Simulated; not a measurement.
# Density-of-states calculation, with input and output: Lu$_{2}$Al$_{3}$Fe (part 1 of 3)

- system: Lu$_{2}$Al$_{3}$Fe (disordered cell, 18 atoms in the cell)
- method: DFT PBEsol, scalar-relativistic, plane waves, PAW, spin-polarised

The structure derives from a Materials Project entry. It belongs to a series of runs on one base structure; here: the glass on a finer mesh. Figures and captions count atoms from 1; the log counts them from 0 in places.

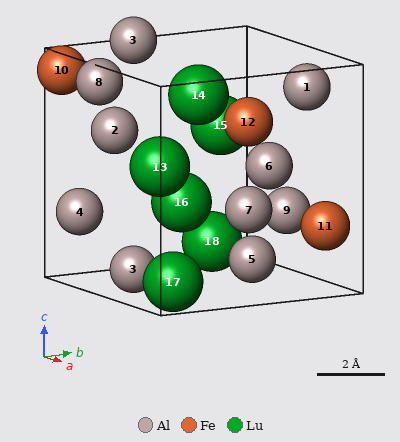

**Figure 1.** The structure (spheres-only view of the cell of the calculation, seen at an oblique angle; atoms are numbered from 1 in the order of the input). An atom can appear more than once, as a periodic image.

**Input file**
```yaml
crystal:
  lattice:
    - [6.9986358665, 0.0, 0.0]
    - [0.0, 6.9986358665, 0.0]
    - [0.0, 0.0, 6.9986358665]
  atoms:
    - { symbol: Al, position: [0.7852347793, 0.8456994339, 0.8808239791] }
    - { symbol: Al, position: [0.1851056364, 0.239064056, 0.648545696] }
    - { symbol: Al, position: [0.1247283047, 0.3669349188, 0.0199515819] }
    - { symbol: Al, position: [0.1179426629, 0.1046301505, 0.2959579596] }
    - { symbol: Al, position: [0.7367441244, 0.6031090177, 0.1439549975] }
    - { symbol: Al, position: [0.6957497548, 0.7103024537, 0.5350681523] }
    - { symbol: Al, position: [0.9584703672, 0.4582846597, 0.4120863167] }
    - { symbol: Al, position: [0.4010467039, 0.0407936229, 0.9172309907] }
    - { symbol: Al, position: [0.4844809581, 0.9191698091, 0.284032433] }
    - { symbol: Fe, position: [0.0586184717, 0.0510088744, 0.9087314983] }
    - { symbol: Fe, position: [0.8364520771, 0.9074884843, 0.2771368876], spin: 0.21 }
    - { symbol: Fe, position: [0.8704629952, 0.5069254102, 0.7758041609], spin: 1.51 }
    - { symbol: Lu, position: [0.7461215016, 0.1413395201, 0.5945596066] }
    - { symbol: Lu, position: [0.4704510564, 0.4906469361, 0.8283125831] }
    - { symbol: Lu, position: [0.1254025731, 0.7982997167, 0.608901597] }
    - { symbol: Lu, position: [0.4177419912, 0.4366280055, 0.356138663] }
    - { symbol: Lu, position: [0.748839723, 0.2048642474, 0.0861858816] }
    - { symbol: Lu, position: [0.1348799745, 0.7500469978, 0.10584449] }
basis:
  ecutwfc: 420
kpoints:
  mp_grid: { grid: [2, 2, 2] }
hamiltonian:
  xc: pbesol
scf:
  occupations: { method: gaussian, width: 0.05 }
  lower_state_search: "off"
  n_extra_bands: 126
output:
  forces: true
  stress: true
  eigenvalues: true
  populations: true
  dos: { projected: true, de: 0.05 }
  bader: true
  write_density: true
  write_potential: true
  elf: true
  volumetric_format: npy
magnetization:
  spin_polarized: true
checkpoint:
  read: start.run
  write: ck
  compress: false
  write_wavefunctions: false
  write_every: 100000
```

Run on 8 threads of Arm Neoverse V1, 24 GiB of memory available, shared host.

Launched with:
```bash
dft run input.yaml --threads 8 --pin off --max-ram 14336MiB --backend cpu --events-out ev --progress --plain --runs-dir out
```

**The program's output**
```
Warning: checkpoint.read: spin seed differs: saved f27bcc8310e9…, current 7036df8fb953…; the loaded state replaces the seed-built initial guess (but the starting_ns of a DFT+U solve that opens without the state's occupation matrices), so the run may converge into the producing seed's basin, or, where the symmetry group that follows from this deck's starting moments and starting_ns does not hold the saved magnetisation, lose that magnetisation at its first build. Where atoms have moved since the state was saved, this difference can also decide whether moments are moved with them. A self-consistent run of this deck without the state starts from its starting moments and, under a DFT+U term, its starting_ns
Lu: projections on atomic orbitals take those of the free atom [Kr 4d10] 4f14 5s2 5p6 5d1 6s2, of charge +0.00 (hamiltonian.pseudopotentials.projection_atoms); the dataset's partial waves leave at most 5.1e-5 of an orbital's norm unspanned inside its sphere
scf.n_extra_bands = 126 over 113 filled bands (N_el = 225.0): the run solves 239 bands
Engine: dft, aarch64-unknown-linux-gnu
Pseudopotentials: kind: paw
Pseudopotential: Al, paw, valence charge 3, recommended cutoff 420 eV (normal), Al.paw
Pseudopotential: Fe, paw, valence charge 16, recommended cutoff 420 eV (normal), Fe.paw
Pseudopotential: Lu, paw, valence charge 25, recommended cutoff 420 eV (normal), Lu.paw
Functional definition: PBEsol
  exchange = pbesol_x
  correlation = pbesol_c
Crystal: 18 atoms, lattice volume = 342.800 Å³
Basis set: ecut = 420 eV, 6667 PW (Γ), exchange–correlation on 96×96×96 points (8 copies of the dense FFT grid, shifted against one another)
Bands: 239, of which v1, the nominal top of the filled ones, is band 113 counted from 1 (112 counted from 0)
Symmetry: 1 space group operations
Space group: P1 (ITA 1), of the structure as read, at distance tolerance 7.0e-5 Å
Magnetic group: BNS 1.1 (UNI 1), of the structure as read, at distance tolerance 7.0e-5 Å
k-points: 8
Non-local potential: Al, projectors of the file, l = 0: 2, l = 1: 2, l = 2: 1
Non-local potential: Fe, projectors of the file, l = 0: 3, l = 1: 2, l = 2: 3, l = 3: 1
Non-local potential: Lu, projectors of the file, l = 0: 3, l = 1: 2, l = 2: 2, l = 3: 3
PAW form: soft (Blöchl's): semilocal exchange-correlation on the pseudo side does not see the compensation charge
PAW frozen core: Al, regenerated for the run's functional, and the local potential with it (the file was generated under x = pbe(κ = 0.804, μ = 0.2195149727645171), c = pbe(β = 0.06672455060314922))
PAW frozen core: Fe, regenerated for the run's functional, and the local potential with it (the file was generated under x = pbe(κ = 0.804, μ = 0.2195149727645171), c = pbe(β = 0.06672455060314922))
PAW frozen core: Lu, regenerated for the run's functional, and the local potential with it (the file was generated under x = pbe(κ = 0.804, μ = 0.2195149727645171), c = pbe(β = 0.06672455060314922))
PAW one-centre angular grid: Al, 110 points (default); XC on 64 Gauss nodes
PAW one-centre angular grid: Fe, 590 points (default); XC on 64 Gauss nodes
PAW one-centre angular grid: Lu, 590 points (default); XC on 64 Gauss nodes
Initial density: read from a saved state, or passed on in memory by an earlier SCF of this step, an earlier step, the calling program or the single point that the run made first
Stability of the state it starts from, as read at its close in the collinear treatment: not read negative (Ritz values of 1 − χ₀K, real part plus size of imaginary part, from 0.86 to 1.4, by its mixing steps under no symmetry); its run was given moments
Starting moments: Σ|m| = 1.72 μB on 2 of 18 sites; this step starts from the density that it was given
Initial wavefunctions: pseudopotential atomic-orbital guess
Functional: x = pbesol(κ = 0.804, μ = 0.12345679012345678), c = pbesol(β = 0.046)
iter 1 solved again at ethr=5.46e-4 eV; its pass at ethr=3.10e-3 eV (dr2=1.23e0 eV) is discarded
SCF iter   1: F=—  HF=-105739.695100 eV  |F-HF|=—  |Δ(HF+E_count)|=         —  Δρ=1.08e-2 (↑8.63e-3 ↓1.08e-2)  dr2=1.23e0  dr2_m=4.86e-2  M=0.802 μB ∫|m|=2.399 μB  β_m=0.30  ethr=5.46e-4  ⟨swp⟩=9.2  Hψ=31175  notcnv=0  defer=3
preconditioner: auto → Kerker (q_TF=auto, 2.543 Å⁻¹)  [metal: Δε(μ)=0.029 eV  Ē_g=18.708 eV  σ=0.050 eV  W_gap=0.31  n_scr=92 (ndim 8)  ℏωp=27.6 eV  f_vac=0.000  D(μ)=10.10/eV (n_scr^D=80)]
spin=Collinear: Kerker preconditioning applied to the charge; magnetization (m = ρ↑ − ρ↓) channel mixes plain (no charge-response kernel on spin).
SCF iter   2: F=—  HF=-105739.735000 eV  |F-HF|=—  |Δ(HF+E_count)|=   3.99e-2  Δρ=1.60e-2 (↑1.39e-2 ↓1.60e-2)  dr2=3.55e0  dr2_m=2.37e-2  M=1.029 μB ∫|m|=2.442 μB  β_m=0.16  ethr=5.45e-4  ⟨swp⟩=3.7  Hψ=7959  notcnv=0  defer=585  recentre
SCF iter   3: F=—  HF=-105739.656795 eV  |F-HF|=—  |Δ(HF+E_count)|=   7.82e-2  Δρ=9.90e-3 (↑8.22e-3 ↓9.90e-3)  dr2=1.26e0  dr2_m=3.85e-2  M=0.786 μB ∫|m|=2.342 μB  β_m=0.04  ethr=5.45e-4  ⟨swp⟩=3.6  Hψ=5904  notcnv=0  defer=822
SCF iter   4: F=—  HF=-105739.618753 eV  |F-HF|=—  |Δ(HF+E_count)|=   3.80e-2  Δρ=6.21e-3 (↑4.98e-3 ↓6.21e-3)  dr2=3.81e-1  dr2_m=2.29e-2  M=0.854 μB ∫|m|=2.356 μB  β_m=0.05  ethr=5.45e-4  ⟨swp⟩=2.0  Hψ=3386  notcnv=0  defer=839
SCF iter   5: F=—  HF=-105739.591468 eV  |F-HF|=—  |Δ(HF+E_count)|=   2.73e-2  Δρ=3.94e-3 (↑3.34e-3 ↓3.94e-3)  dr2=1.88e-1  dr2_m=1.13e-2  M=0.863 μB ∫|m|=2.306 μB  β_m=0.16  ethr=1.69e-4  ⟨swp⟩=1.8  Hψ=2675  notcnv=0  defer=982
SCF iter   6: F=—  HF=-105739.576834 eV  |F-HF|=—  |Δ(HF+E_count)|=   1.46e-2  Δρ=2.47e-3 (↑2.47e-3 ↓2.01e-3)  dr2=3.92e-2  dr2_m=2.97e-3  M=0.826 μB ∫|m|=2.153 μB  β_m=0.23  ethr=8.38e-5  ⟨swp⟩=2.0  Hψ=3404  notcnv=0  defer=1101
SCF iter   7: F=—  HF=-105739.574377 eV  |F-HF|=—  |Δ(HF+E_count)|=   2.46e-3  Δρ=2.23e-3 (↑1.52e-3 ↓2.23e-3)  dr2=5.22e-2  dr2_m=1.86e-3  M=0.829 μB ∫|m|=2.127 μB  β_m=0.23  ethr=1.74e-5  ⟨swp⟩=2.1  Hψ=3707  notcnv=0  defer=1103
SCF iter   8: F=—  HF=-105739.573478 eV  |F-HF|=—  |Δ(HF+E_count)|=   8.99e-4  Δρ=1.31e-3 (↑1.31e-3 ↓1.31e-3)  dr2=2.06e-2  dr2_m=1.33e-3  M=0.819 μB ∫|m|=2.113 μB  β_m=0.24  ethr=1.74e-5  ⟨swp⟩=1.9  Hψ=2564  notcnv=0  defer=1103
SCF iter   9: F=—  HF=-105739.573294 eV  |F-HF|=—  |Δ(HF+E_count)|=   1.84e-4  Δρ=1.05e-3 (↑1.05e-3 ↓9.93e-4)  dr2=8.20e-3  dr2_m=1.78e-3  M=0.787 μB ∫|m|=2.066 μB  β_m=0.38  ethr=9.16e-6  ⟨swp⟩=2.0  Hψ=2333  notcnv=0  defer=1103
SCF iter  10: F=—  HF=-105739.574342 eV  |F-HF|=—  |Δ(HF+E_count)|=   1.05e-3  Δρ=1.52e-3 (↑9.33e-4 ↓1.52e-3)  dr2=2.02e-2  dr2_m=1.10e-3  M=0.780 μB ∫|m|=2.032 μB  β_m=0.30  ethr=3.64e-6  ⟨swp⟩=2.0  Hψ=2936  notcnv=0  defer=1103
SCF iter  11: F=—  HF=-105739.573985 eV  |F-HF|=—  |Δ(HF+E_count)|=   3.57e-4  Δρ=7.63e-4 (↑7.02e-4 ↓7.63e-4)  dr2=5.23e-3  dr2_m=7.27e-4  M=0.765 μB ∫|m|=2.002 μB  β_m=0.30  ethr=3.64e-6  ⟨swp⟩=1.9  Hψ=3200  notcnv=0  defer=1103
SCF iter  12: F=—  HF=-105739.574068 eV  |F-HF|=—  |Δ(HF+E_count)|=   8.31e-5  Δρ=5.23e-4 (↑5.23e-4 ↓4.20e-4)  dr2=1.23e-3  dr2_m=4.88e-4  M=0.740 μB ∫|m|=1.964 μB  β_m=0.35  ethr=2.32e-6  ⟨swp⟩=1.8  Hψ=3118  notcnv=0  defer=1395
SCF iter  13: F=—  HF=-105739.574302 eV  |F-HF|=—  |Δ(HF+E_count)|=   2.34e-4  Δρ=4.48e-4 (↑4.48e-4 ↓2.47e-4)  dr2=5.86e-4  dr2_m=3.08e-4  M=0.720 μB ∫|m|=1.946 μB  β_m=0.39  ethr=5.48e-7  ⟨swp⟩=2.0  Hψ=3529  notcnv=0  defer=1496
SCF iter  14: F=—  HF=-105739.574455 eV  |F-HF|=—  |Δ(HF+E_count)|=   1.52e-4  Δρ=3.65e-4 (↑2.07e-4 ↓3.65e-4)  dr2=7.14e-4  dr2_m=1.26e-4  M=0.692 μB ∫|m|=1.941 μB  β_m=0.54  ethr=2.60e-7  ⟨swp⟩=2.7  Hψ=4374  notcnv=0  defer=1782
SCF iter  15: F=—  HF=-105739.574563 eV  |F-HF|=—  |Δ(HF+E_count)|=   1.09e-4  Δρ=2.63e-4 (↑1.35e-4 ↓2.63e-4)  dr2=4.97e-4  dr2_m=5.36e-5  M=0.660 μB ∫|m|=1.952 μB  β_m=0.69  ethr=2.60e-7  ⟨swp⟩=2.0  Hψ=3552  notcnv=0  defer=1887
SCF iter  16: F=—  HF=-105739.574586 eV  |F-HF|=—  |Δ(HF+E_count)|=   2.29e-5  Δρ=1.60e-4 (↑6.95e-5 ↓1.60e-4)  dr2=8.44e-5  dr2_m=3.48e-5  M=0.647 μB ∫|m|=1.962 μB  β_m=0.84  ethr=2.21e-7  ⟨swp⟩=2.1  Hψ=2825  notcnv=0  defer=1887
SCF iter  17: F=—  HF=-105739.575173 eV  |F-HF|=—  |Δ(HF+E_count)|=   5.87e-4  Δρ=2.96e-4 (↑2.96e-4 ↓2.95e-4)  dr2=1.41e-3  dr2_m=4.95e-6  M=0.641 μB ∫|m|=1.968 μB  β_m=0.84  ethr=3.75e-8  ⟨swp⟩=3.0  Hψ=5206  notcnv=0  defer=1888
SCF iter  18: F=—  HF=-105739.575142 eV  |F-HF|=—  |Δ(HF+E_count)|=   3.10e-5  Δρ=4.57e-4 (↑2.05e-4 ↓4.57e-4)  dr2=1.86e-3  dr2_m=6.37e-5  M=0.641 μB ∫|m|=1.980 μB  β_m=0.61  ethr=3.75e-8  ⟨swp⟩=3.0  Hψ=4491  notcnv=0  defer=1888
SCF iter  19: F=—  HF=-105739.575135 eV  |F-HF|=—  |Δ(HF+E_count)|=   6.36e-6  Δρ=3.39e-4 (↑3.01e-4 ↓3.39e-4)  dr2=1.50e-3  dr2_m=2.86e-5  M=0.639 μB ∫|m|=1.982 μB  β_m=0.44  ethr=3.75e-8  ⟨swp⟩=3.0  Hψ=4226  notcnv=0  defer=1888
SCF iter  20: F=—  HF=-105739.575092 eV  |F-HF|=—  |Δ(HF+E_count)|=   4.35e-5  Δρ=2.46e-4 (↑1.44e-4 ↓2.46e-4)  dr2=6.05e-4  dr2_m=2.20e-5  M=0.639 μB ∫|m|=1.984 μB  β_m=0.36  ethr=3.75e-8  ⟨swp⟩=2.1  Hψ=3970  notcnv=0  defer=1888
SCF iter  21: F=—  HF=-105739.575075 eV  |F-HF|=—  |Δ(HF+E_count)|=   1.66e-5  Δρ=7.71e-5 (↑4.48e-5 ↓7.71e-5)  dr2=2.48e-5  dr2_m=8.59e-6  M=0.636 μB ∫|m|=1.990 μB  β_m=0.53  ethr=3.75e-8  ⟨swp⟩=2.1  Hψ=3531  notcnv=0  defer=1885
SCF iter  22: F=—  HF=-105739.575085 eV  |F-HF|=—  |Δ(HF+E_count)|=   9.69e-6  Δρ=7.32e-5 (↑4.44e-5 ↓7.32e-5)  dr2=4.22e-5  dr2_m=3.75e-6  M=0.637 μB ∫|m|=1.998 μB  β_m=0.57  ethr=1.10e-8  ⟨swp⟩=2.1  Hψ=3806  notcnv=0  defer=1885
SCF iter  23: F=—  HF=-105739.575093 eV  |F-HF|=—  |Δ(HF+E_count)|=   7.46e-6  Δρ=5.18e-5 (↑4.60e-5 ↓5.18e-5)  dr2=3.39e-5  dr2_m=1.03e-6  M=0.634 μB ∫|m|=2.008 μB  β_m=0.45  ethr=1.10e-8  ⟨swp⟩=3.0  Hψ=4570  notcnv=0  defer=1885
SCF iter  24: F=—  HF=-105739.575084 eV  |F-HF|=—  |Δ(HF+E_count)|=   8.53e-6  Δρ=1.50e-5 (↑1.50e-5 ↓1.41e-5)  dr2=3.11e-6  dr2_m=1.17e-7  M=0.635 μB ∫|m|=2.012 μB  β_m=0.72  ethr=1.10e-8  ⟨swp⟩=3.0  Hψ=3963  notcnv=0  defer=1885
SCF iter  25: F=—  HF=-105739.575084 eV  |F-HF|=—  |Δ(HF+E_count)|=   1.92e-7  Δρ=1.44e-5 (↑1.16e-5 ↓1.44e-5)  dr2=2.87e-6  dr2_m=4.29e-8  M=0.634 μB ∫|m|=2.013 μB  β_m=0.86  ethr=1.38e-9  ⟨swp⟩=2.9  Hψ=3766  notcnv=0  defer=1885
SCF iter  26: F=—  HF=-105739.575084 eV  |F-HF|=—  |Δ(HF+E_count)|=   4.68e-8  Δρ=7.90e-6 (↑4.96e-6 ↓7.90e-6)  dr2=6.41e-7  dr2_m=1.51e-8  M=0.635 μB ∫|m|=2.013 μB  β_m=0.74  ethr=1.28e-9  ⟨swp⟩=2.0  Hψ=3654  notcnv=0  defer=1885
SCF iter  27: F=—  HF=-105739.575084 eV  |F-HF|=—  |Δ(HF+E_count)|=   5.10e-8  Δρ=9.00e-6 (↑8.75e-6 ↓9.00e-6)  dr2=1.27e-6  dr2_m=1.49e-8  M=0.634 μB ∫|m|=2.013 μB  β_m=0.61  ethr=2.85e-10  ⟨swp⟩=2.9  Hψ=3823  notcnv=0  defer=1885
SCF iter  28: F=—  HF=-105739.575084 eV  |F-HF|=—  |Δ(HF+E_count)|=   6.98e-9  Δρ=7.47e-6 (↑5.24e-6 ↓7.47e-6)  dr2=6.73e-7  dr2_m=5.08e-9  M=0.634 μB ∫|m|=2.013 μB  β_m=0.42  ethr=2.85e-10  ⟨swp⟩=2.0  Hψ=2367  notcnv=0  defer=1885
iter 29 did not close the SCF: its close was put off for a magnetic moment that had not settled (scf_convergence_deferred on its scf_iter line)
SCF iter  29: F=-105739.575084 eV  HF=-105739.575084 eV  |F-HF|=1.19e-7  |Δ(HF+E_count)|=   4.32e-8  Δρ=2.99e-6 (↑2.31e-6 ↓2.99e-6)  dr2=8.77e-8  dr2_m=6.14e-9  M=0.634 μB ∫|m|=2.013 μB  β_m=0.41  ethr=4.44e-11  ⟨swp⟩=18.9  Hψ=40393  notcnv=0
SCF iter  30: F=—  HF=-105739.575084 eV  |F-HF|=—  |Δ(HF+E_count)|=   7.89e-9  Δρ=4.25e-6 (↑1.40e-6 ↓4.25e-6)  dr2=1.31e-7  dr2_m=8.18e-9  M=0.634 μB ∫|m|=2.013 μB  β_m=0.38  ethr=3.90e-11  ⟨swp⟩=2.0  Hψ=2933  notcnv=0
SCF iter  31: F=-105739.575084 eV  HF=-105739.575084 eV  |F-HF|=1.78e-8  |Δ(HF+E_count)|=   3.23e-9  Δρ=1.83e-6 (↑1.83e-6 ↓1.32e-6)  dr2=2.00e-8  dr2_m=3.91e-9  M=0.634 μB ∫|m|=2.013 μB  ethr=3.90e-11  ⟨swp⟩=8.4  Hψ=18314  notcnv=0
SCF 1 converged in 31 iterations: F = -105739.575084 eV  dr2 = 2.00e-8
  greatest PAW one-centre occupation: 1.001 electrons in one spin orbital (limit 2), on the Fe atom at site 11 (counted from 0), in its partial waves of l = 1
```

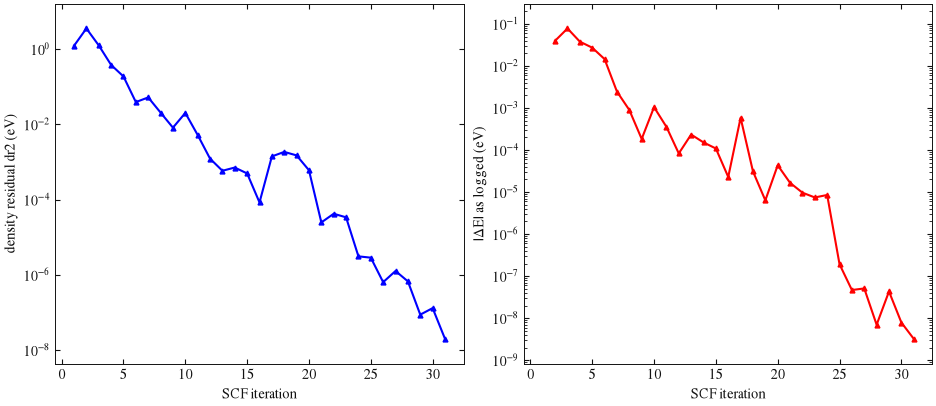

**Figure 2.** Convergence of the self-consistent field: density residual dr2 and size of the energy change against the SCF iteration. The residual falls unevenly and jumps up by a factor of two or more 3 times on the way down.

Time and hardware: the PBEsol single point behind this (18 atoms in its input) took 71 s of wall time on 8 threads of Arm Neoverse V1. The machine was shared, and the program was a development build.
